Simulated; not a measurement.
# SbH2+ (singlet): one geometry, many settings at angle H2–Sb1–H3 = 106.9°

Aim: run SbH2+ (singlet) at one geometry under a spread of methods and options, and see what each costs and gives.

Program: an electronic-structure code, Gaussian basis. Level of theory: the settings change from run to run. These are calculated values, not measurements.

12 further runs of the same task are left out: 10 that didn't finish, 2 set aside as unsound or not needed.

### 1 What is computed

The geometry derives from a PBE0/def2-TZVP stationary point (not a proven minimum). One angle is set to the value named; bond lengths are kept. No spin-orbit coupling is included. Elements past krypton take def2 core potentials.

3 atoms, charge 1, spin multiplicity 1.

Atoms are counted from 1 here; the program's logs count them from 0.

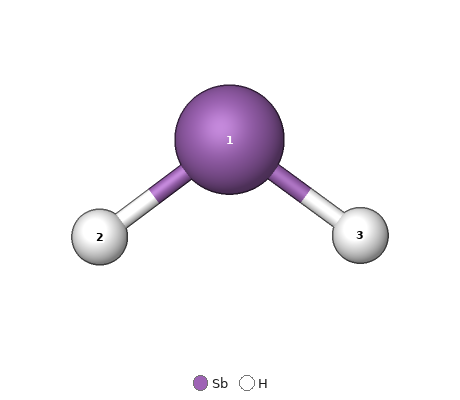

The geometry (antimony purple, hydrogen white); atoms are numbered from 1 in the order of the file.

Coordinates:

| atom | x (Å) | y (Å) | z (Å) |
| --- | --- | --- | --- |
| Sb1 | 0.0000 | -0.0166 | 0.0000 |
| H2 | 0.0000 | 1.0009 | -1.3725 |
| H3 | 0.0000 | 1.0009 | 1.3725 |

### 2 BCCD on RHF/def2-SVP

The input, in.yaml:

```yaml
crystal:
  periodic: [false, false, false]
  atoms:
    - {symbol: Sb, position_ang: [0.000000, -0.016571, 0.000000]}
    - {symbol: H, position_ang: [0.000000, 1.000886, -1.372531]}
    - {symbol: H, position_ang: [0.000000, 1.000909, 1.372514]}
basis:
  gaussian: {orbitals: def2-SVP}
total_charge: 1
magnetization: {spin_polarized: false}
correlation: {method: bccd, electrons: outside_noble_gas}
output: {forces: true}
```

On the command line:

```console
$ dft run in.yaml --threads 1 --pin off --events-out ev --progress --plain --max-ram 2393MiB
```

What it wrote (excerpt; [...] marks lines left out):

```text
Functional definition: HF
  name "HF"
  cite "Fock, Z. Phys. 61, 126 (1930) doi:10.1007/BF01340294"
  parent pbe
[...]
436 factors; integrals over basis functions are off by at most 5.7e-4 eV
[...]
mean field -6533.08003161 eV, -240.0862628809 hartree, gradient 4.8e-7 eV, S^2 0.000000; 0 other end points of the search recorded, 0 dependent functions left out; unrestricted orbitals would lower it
9 core orbitals not correlated: weight in the atoms' cores, before any rotation towards them, 0.999 or more for the frozen orbitals, at most 0.000 for the correlated occupied ones
reference -6533.08003161 eV, -240.0862628809 hartree; 3, 3 occupied and 24, 24 virtual orbitals, 436 factors
second order -2.12539785 eV of doubles, -0.00000000 eV of singles
cycle   1  -2.59114132 eV  change   -4.7e-1 eV  update   6.1e-2
[...]
cycle  10  -2.81387041 eV  change   -4.1e-6 eV  update   1.5e-6
[...]
Total energy: -6535.89390202 eV, -240.1896707111 hartree
Atom 0 at     0.000000    -0.016571     0.000000 Å, force     0.000000    -1.118968     0.000009 eV/Å
Atom 1 at     0.000000     1.000886    -1.372531 Å, force     0.000000     0.559487     0.324394 eV/Å
Atom 2 at     0.000000     1.000909     1.372514 Å, force     0.000000     0.559481    -0.324403 eV/Å
Dipole moment:    -0.000000     0.145106    -0.000001 e Å
```

Wall time 4.7 s (1 thread of Intel Xeon at 2.50GHz, shared host).

From the report: correlation -2.8139 eV; largest double amplitude 0.09.

### 3 CCSDT(Q)/B/def2-SVP

in.yaml: that of step 2 with these lines changed.

```diff
@@ -10,3 +10,3 @@
 magnetization: {spin_polarized: false}
-correlation: {method: bccd, electrons: outside_noble_gas}
-output: {forces: true}
+hamiltonian: {xc: {name: r2SCAN}, pseudopotentials: {relativity: scalar}}
+correlation: {method: ccsdt_q_b, electrons: outside_noble_gas}
```

The command is unchanged.

What it wrote (excerpt; [...] marks lines left out):

```text
Functional definition: r2SCAN
  name "r2SCAN"
  cite "Furness, Kaplan, Ning, Perdew & Sun, J. Phys. Chem. Lett. 11, 8208 (2020) doi:10.1021/acs.jpclett.0c02405"
  cite "Furness, Kaplan, Ning, Perdew & Sun, J. Phys. Chem. Lett. 11, 9248 (2020) doi:10.1021/acs.jpclett.0c03077"
  parent r2scan
[...]
764 factors; integrals over basis functions are off by at most 1.6e-7 eV
[...]
mean field -6562.50965208 eV, -241.1677814853 hartree, gradient 8.5e-6 eV, S^2 0.000000; 0 other end points of the search recorded, 0 dependent functions left out; unrestricted orbitals would lower it
[...]
9 core orbitals not correlated: weight in the atoms' cores, before any rotation towards them, 0.999 or more for the frozen orbitals, at most 0.000 for the correlated occupied ones
reference -6532.76863848 eV, -240.0748193945 hartree; 3, 3 occupied and 24, 24 virtual orbitals, 764 factors
second order -2.24146935 eV of doubles, -0.17351850 eV of singles
cycle   1  -2.83027575 eV  change   -4.2e-1 eV  update   6.0e-2
[...]
cycle  14  -3.09445829 eV  change    1.1e-7 eV  update   1.0e-7
perturbative correction -0.00220126 eV, -0.0000808947 hartree
Total energy: -6535.86529803 eV, -240.1886195340 hartree
Relativity: scalar
```

It took 9 s on 1 thread of Intel Xeon at 2.50GHz, shared host.

From the report: correlation -3.0967 eV; T1 0.021; largest double amplitude 0.10. The orbitals are Kohn-Sham ones, so correlation energy and T1 don't compare with those on Hartree-Fock orbitals.

### 4 BCCD on RHF/def2-SVP

in.yaml: that of step 3 with these lines changed.

```diff
@@ -10,3 +10,2 @@
 magnetization: {spin_polarized: false}
-hamiltonian: {xc: {name: r2SCAN}, pseudopotentials: {relativity: scalar}}
-correlation: {method: ccsdt_q_b, electrons: outside_noble_gas}
+correlation: {method: bccd, electrons: valence, diis_vectors: 12}
```

The command is unchanged.

What it wrote (excerpt; [...] marks lines left out):

```text
Functional definition: HF
  name "HF"
  cite "Fock, Z. Phys. 61, 126 (1930) doi:10.1007/BF01340294"
  parent pbe
[...]
436 factors; integrals over basis functions are off by at most 5.7e-4 eV
[...]
mean field -6533.08003161 eV, -240.0862628809 hartree, gradient 4.8e-7 eV, S^2 0.000000; 0 other end points of the search recorded, 0 dependent functions left out; unrestricted orbitals would lower it
4 core orbitals not correlated: weight in the atoms' cores, before any rotation towards them, 1.000 or more for the frozen orbitals, at most 0.000 for the correlated occupied ones
reference -6533.08003161 eV, -240.0862628809 hartree; 8, 8 occupied and 24, 24 virtual orbitals, 436 factors
second order -2.68776128 eV of doubles, -0.00000000 eV of singles
cycle   1  -3.14797852 eV  change   -4.6e-1 eV  update   6.1e-2
[...]
cycle   9  -3.37211741 eV  change    1.8e-5 eV  update   1.0e-5
Total energy: -6536.45214902 eV, -240.2101859100 hartree
```

Run time: 2.9 s. Hardware: 1 thread of Intel Xeon at 2.50GHz, shared host.

From the report: correlation -3.3721 eV; largest double amplitude 0.09.

### 5 HF/def2-SVP

in.yaml: that of step 4 with these lines changed.

```diff
@@ -10,2 +10,3 @@
 magnetization: {spin_polarized: false}
-correlation: {method: bccd, electrons: valence, diis_vectors: 12}
+hamiltonian: {xc: hf}
+output: {forces: true, orbitals: {seedname: orbitals}}
```

Same command.

What it wrote (excerpt; [...] marks lines left out):

```text
Functional definition: HF
  name "HF"
  cite "Fock, Z. Phys. 61, 126 (1930) doi:10.1007/BF01340294"
  parent pbe
[...]
436 factors; integrals over basis functions are off by at most 5.7e-4 eV
[...]
mean field -6533.08003161 eV, -240.0862628809 hartree, gradient 1.4e-5 eV, S^2 0.000000; 0 other end points of the search recorded, 0 dependent functions left out
[...]
reference -6533.08003161 eV, -240.0862628809 hartree; 12, 12 occupied and 24, 24 virtual orbitals, 436 factors
Total energy: -6533.08003161 eV, -240.0862628809 hartree
Atom 0 at     0.000000    -0.016571     0.000000 Å, force    -0.000000    -0.791353     0.000007 eV/Å
Atom 1 at     0.000000     1.000886    -1.372531 Å, force    -0.000000     0.395681     0.605853 eV/Å
Atom 2 at     0.000000     1.000909     1.372514 Å, force    -0.000000     0.395671    -0.605859 eV/Å
Dipole moment:     0.000000     0.171165    -0.000001 e Å
```

Wall time 2.8 s (1 thread of Intel Xeon at 2.50GHz, shared host).

### 6 CCSDT(Q)/B on RHF/def2-SVPD

in.yaml: that of step 5 with these lines changed.

```diff
@@ -7,6 +7,5 @@
 basis:
-  gaussian: {orbitals: def2-SVP}
+  gaussian: {orbitals: def2-SVPD, point_charges: [{charge: -1.00, position_ang: [4.669, 0.016, -0.504]}]}
 total_charge: 1
 magnetization: {spin_polarized: false}
-hamiltonian: {xc: hf}
-output: {forces: true, orbitals: {seedname: orbitals}}
+correlation: {method: ccsdt_q_b, electrons: outside_noble_gas}
```

Same command.

What it wrote (excerpt; [...] marks lines left out):

```text
Functional definition: HF
  name "HF"
  cite "Fock, Z. Phys. 61, 126 (1930) doi:10.1007/BF01340294"
  parent pbe
[...]
990 factors; integrals over basis functions are off by at most 1.3e-7 eV
[...]
mean field -6536.34180925 eV, -240.2061309984 hartree, gradient 3.8e-6 eV, S^2 0.000000; 0 other end points of the search recorded, 0 dependent functions left out; unrestricted orbitals would lower it
[...]
9 core orbitals not correlated: weight in the atoms' cores, before any rotation towards them, 0.999 or more for the frozen orbitals, at most 0.000 for the correlated occupied ones
reference -6536.34180925 eV, -240.2061309984 hartree; 3, 3 occupied and 36, 36 virtual orbitals, 990 factors
second order -2.19618237 eV of doubles, -0.00000000 eV of singles
cycle   1  -2.66334550 eV  change   -4.7e-1 eV  update   6.5e-2
[...]
cycle  15  -2.96205418 eV  change   -5.4e-8 eV  update   3.7e-7
perturbative correction -0.00213867 eV, -0.0000785947 hartree
Total energy: -6539.30600210 eV, -240.3150630763 hartree
```

Wall time 14 s (1 thread of Intel Xeon at 2.50GHz, shared host).

From the report: correlation -2.9642 eV; T1 0.014; largest double amplitude 0.09.

### 7 CCSD(T) on UHF/def2-SVP

The input, in.yaml:

```yaml
crystal:
  periodic: [false, false, false]
  atoms:
    - {symbol: Sb, position_ang: [0.000000, -0.016571, 0.000000]}
    - {symbol: H, position_ang: [0.000000, 1.000886, -1.372531]}
    - {symbol: H, position_ang: [0.000000, 1.000909, 1.372514]}
basis:
  gaussian: {orbitals: def2-SVP}
total_charge: 1
magnetization: {spin_polarized: true, initial_magnetization: 0}
correlation: {method: ccsd_t, electrons: outside_noble_gas}
accuracy: high
```

Same command.

What it wrote (excerpt; [...] marks lines left out):

```text
Functional definition: HF
  name "HF"
  cite "Fock, Z. Phys. 61, 126 (1930) doi:10.1007/BF01340294"
  parent pbe
[...]
826 factors; integrals over basis functions are off by at most 2.8e-9 eV
[...]
mean field -6533.13999620 eV, -240.0884665388 hartree, gradient 8.0e-8 eV, S^2 0.333979; 6 other end points of the search recorded, 0 dependent functions left out
determinant -6533.13999620 eV, -240.0884665388 hartree, with singles and doubles -6535.87814657 eV, -240.1890917090 hartree
determinant -6531.95271216 eV, -240.0448346552 hartree, with singles and doubles -6534.48842456 eV, -240.1380203674 hartree
determinant -6533.08007439 eV, -240.0862644530 hartree, with singles and doubles -6535.89561784 eV, -240.1897337665 hartree
determinant -6533.13999620 eV, -240.0884665388 hartree, with singles and doubles -6535.88617453 eV, -240.1893867312 hartree
determinant -6533.08007439 eV, -240.0862644530 hartree, with singles and doubles -6535.89554556 eV, -240.1897311101 hartree
9 core orbitals not correlated: weight in the atoms' cores, before any rotation towards them, 0.999 or more for the frozen orbitals, at most 0.000 for the correlated occupied ones
reference -6533.08007439 eV, -240.0862644530 hartree; 3, 3 occupied and 24, 24 virtual orbitals, 826 factors
second order -2.12541374 eV of doubles, -0.00000000 eV of singles
cycle   1  -2.81547510 eV  change   -3.9e-6 eV  update   1.0e-6
[...]
cycle  14  -2.81547713 eV  change  -1.9e-10 eV  update  2.7e-10
perturbative correction -0.05112944 eV, -0.0018789724 hartree
Total energy: -6535.94668096 eV, -240.1916103013 hartree
```

Run time: 13 s. Hardware: 1 thread of Intel Xeon at 2.50GHz, shared host.

From the report: ⟨S²⟩ of the determinant 0.000 (pure singlet: 0.00); correlation -2.8666 eV; T1 0.013; largest double amplitude 0.09.

### 8 CASSCF(4,5)/def2-SVP

in.yaml: that of step 7 with these lines changed.

```diff
@@ -9,4 +9,3 @@
 total_charge: 1
-magnetization: {spin_polarized: true, initial_magnetization: 0}
-correlation: {method: ccsd_t, electrons: outside_noble_gas}
+correlation: {active_space: {window: {electrons: 4, orbitals: 5}}}
 accuracy: high
```

Launched as before.

What it wrote:

```text
Functional definition: HF
  name "HF"
  cite "Fock, Z. Phys. 61, 126 (1930) doi:10.1007/BF01340294"
  parent pbe
  exchange = exact_x
  correlation = 0
826 factors; integrals over basis functions are off by at most 2.8e-9 eV
mean field evaluation 1: about -6532.8715 eV, gradient 6.7e0 eV
mean field evaluation 2: about -6532.8740 eV, gradient 6.7e0 eV
mean field evaluation 4: about -6533.0801 eV, gradient 2.3e-1 eV
mean field evaluation 8: about -6533.0801 eV, gradient 1.8e-3 eV
mean field -6533.08007439 eV, -240.0862644530 hartree, gradient 2.8e-8 eV, S^2 0.000000; 0 other end points of the search recorded, 0 dependent functions left out
reference -6533.08007439 eV, -240.0862644530 hartree; 12, 12 occupied and 24, 24 virtual orbitals, 826 factors
state -6534.17277256 eV, -240.1264203700 hartree
Total energy: -6534.17277256 eV, -240.1264203700 hartree
```

Wall time 9.5 s (1 thread of Intel Xeon at 2.50GHz, shared host).

From the report: 100 determinants; active occupations 1.97, 1.92, 0.06, 0.04, 0.01.

### 9 MRCISD+Q(relaxed)(6,3)/def2-SVP

in.yaml: that of step 8 with these lines changed.

```diff
@@ -9,3 +9,3 @@
 total_charge: 1
-correlation: {active_space: {window: {electrons: 4, orbitals: 5}}}
+correlation: {method: fic_mrcisd_q_relaxed, electrons: outside_noble_gas, active_space: {window: {electrons: 6, orbitals: 3}}}
 accuracy: high
```

Launched as before.

What it wrote (excerpt; [...] marks lines left out):

```text
Functional definition: HF
  name "HF"
  cite "Fock, Z. Phys. 61, 126 (1930) doi:10.1007/BF01340294"
  parent pbe
[...]
826 factors; integrals over basis functions are off by at most 2.8e-9 eV
[...]
mean field -6533.08007439 eV, -240.0862644530 hartree, gradient 2.8e-8 eV, S^2 0.000000; 0 other end points of the search recorded, 0 dependent functions left out; unrestricted orbitals would lower it
reference -6533.08007439 eV, -240.0862644530 hartree; 12, 12 occupied and 24, 24 virtual orbitals, 826 factors
state -6533.08007439 eV, -240.0862644530 hartree
contracted CI cycle   1: correlation 0.00000000 eV, 0.0000000000 hartree, residual 1.13e1 eV
contracted CI cycle   2: correlation -2.56446750 eV, -0.0942424424 hartree, residual 2.41e0 eV
contracted CI cycle   3: correlation -2.68875205 eV, -0.0988098154 hartree, residual 8.16e-1 eV
[...]
contracted CI cycle   6: correlation -2.70481129 eV, -0.0993999817 hartree, residual 5.30e-2 eV
contracted CI cycle   7: correlation -2.70488613 eV, -0.0994027320 hartree, residual 2.04e-2 eV
contracted CI cycle   8: correlation -2.70489363 eV, -0.0994030075 hartree, residual 7.68e-3 eV
contracted CI cycle   9: correlation -2.70489438 eV, -0.0994030349 hartree, residual 2.02e-3 eV
contracted CI cycle  10: correlation -2.70489443 eV, -0.0994030370 hartree, residual 5.34e-4 eV
contracted CI cycle  11: correlation -2.70489444 eV, -0.0994030371 hartree, residual 1.37e-4 eV
contracted CI cycle  12: correlation -2.70489444 eV, -0.0994030371 hartree, residual 3.22e-5 eV
contracted CI cycle  13: correlation -2.70489444 eV, -0.0994030371 hartree, residual 9.13e-6 eV
contracted CI cycle  14: correlation -2.70489444 eV, -0.0994030371 hartree, residual 2.72e-6 eV
state -6533.08007439 eV, -240.0862644530 hartree; corrected -6535.99995380 eV, -240.1935680424 hartree
Total energy: -6535.99995380 eV, -240.1935680424 hartree
```

Run time: 7 s. Hardware: 1 thread of Intel Xeon at 2.50GHz, shared host.

From the report: 1 determinant; active occupations 2.00, 2.00, 2.00.

### 10 CCSDT(Q) on UHF/def2-SVP

in.yaml: that of step 9 with these lines changed.

```diff
@@ -9,3 +9,5 @@
 total_charge: 1
-correlation: {method: fic_mrcisd_q_relaxed, electrons: outside_noble_gas, active_space: {window: {electrons: 6, orbitals: 3}}}
-accuracy: high
+magnetization: {spin_polarized: true, initial_magnetization: 0}
+correlation: {method: ccsdt_q, electrons: outside_noble_gas}
+scf: {omitted_lower_state_checks: [cluster_reference]}
+output: {forces: true}
```

Launched as before.

What it wrote (excerpt; [...] marks lines left out):

```text
Functional definition: HF
  name "HF"
  cite "Fock, Z. Phys. 61, 126 (1930) doi:10.1007/BF01340294"
  parent pbe
[...]
764 factors; integrals over basis functions are off by at most 1.6e-7 eV
[...]
mean field -6533.13999620 eV, -240.0884665389 hartree, gradient 5.8e-6 eV, S^2 0.333979; 4 other end points of the search recorded, 0 dependent functions left out
9 core orbitals not correlated: weight in the atoms' cores, before any rotation towards them, 0.999 or more for the frozen orbitals, at most 0.000 for the correlated occupied ones
reference -6533.13999620 eV, -240.0884665389 hartree; 3, 3 occupied and 24, 24 virtual orbitals, 764 factors
second order -1.96121974 eV of doubles, -0.00000000 eV of singles
cycle   1  -2.39168051 eV  change   -4.3e-1 eV  update   6.4e-2
[...]
cycle  20  -2.81634169 eV  change   -2.6e-7 eV  update   7.0e-8
perturbative correction -0.00219743 eV, -0.0000807540 hartree
[...]
Total energy: -6535.95853532 eV, -240.1920459411 hartree
Atom 0 at     0.000000    -0.016571     0.000000 Å, force     0.000000    -1.155830     0.000010 eV/Å
Atom 1 at     0.000000     1.000886    -1.372531 Å, force    -0.000000     0.577918     0.293782 eV/Å
Atom 2 at     0.000000     1.000909     1.372514 Å, force    -0.000000     0.577913    -0.293791 eV/Å
Dipole moment:    -0.000000     0.145473    -0.000001 e Å
Checks for a lower state left out: cluster_reference
```

It took 50 s on 1 thread of Intel Xeon at 2.50GHz, shared host; peak memory 0.32 GiB.

From the report: ⟨S²⟩ of the determinant 0.334 (pure singlet: 0.00); correlation -2.8185 eV; T1 0.109; largest double amplitude 0.11.

### 11 The runs in one table

Where basis and cores are those of an earlier FCI/def2-SVP run (-6535.9627 eV), and the state is the same kind, the miss against it is given.

| level | correlated | functions | energy (eV) | from FCI (meV) | time |
| --- | --- | --- | --- | --- | --- |
| BCCD on RHF/def2-SVP | outside noble gas | 36 | -6535.8939 | 68.8 | 4.7 s |
| CCSDT(Q)/B/def2-SVP (on r2SCAN orbitals, relativity set) | outside noble gas | 36 | -6535.8653 |  | 9 s |
| BCCD on RHF/def2-SVP | valence | 36 | -6536.4521 |  | 2.9 s |
| HF/def2-SVP |  | 36 | -6533.0800 | 2882.6 | 2.8 s |
| CCSDT(Q)/B on RHF/def2-SVPD (beside a point charge) | outside noble gas | 48 | -6539.3060 |  | 14 s |
| CCSD(T) on UHF/def2-SVP | outside noble gas | 36 | -6535.9467 | 16.0 | 13 s |
| CASSCF(4,5)/def2-SVP |  | 36 | -6534.1728 | 1789.9 | 9.5 s |
| MRCISD+Q(relaxed)(6,3)/def2-SVP | outside noble gas | 36 | -6536.0000 | -37.3 | 7 s |
| CCSDT(Q) on UHF/def2-SVP | outside noble gas | 36 | -6535.9585 | 4.1 | 50 s |

### 12 Outcome

| quantity | value |
| --- | --- |
| runs | 9 |
| quickest | HF/def2-SVP, 2.8 s |
| slowest | CCSDT(Q) on UHF/def2-SVP, 50 s |

In words: Total energies in different bases, with other cores or another treatment of relativity can't be set against each other. CCSDT(Q) on UHF/def2-SVP took 18 times as long as HF/def2-SVP; the jobs differ in more than the method. Among the correlated runs with a miss given, it spans -37 to +69 meV. Hartree-Fock, CASSCF and CASCI lack dynamic correlation by design.
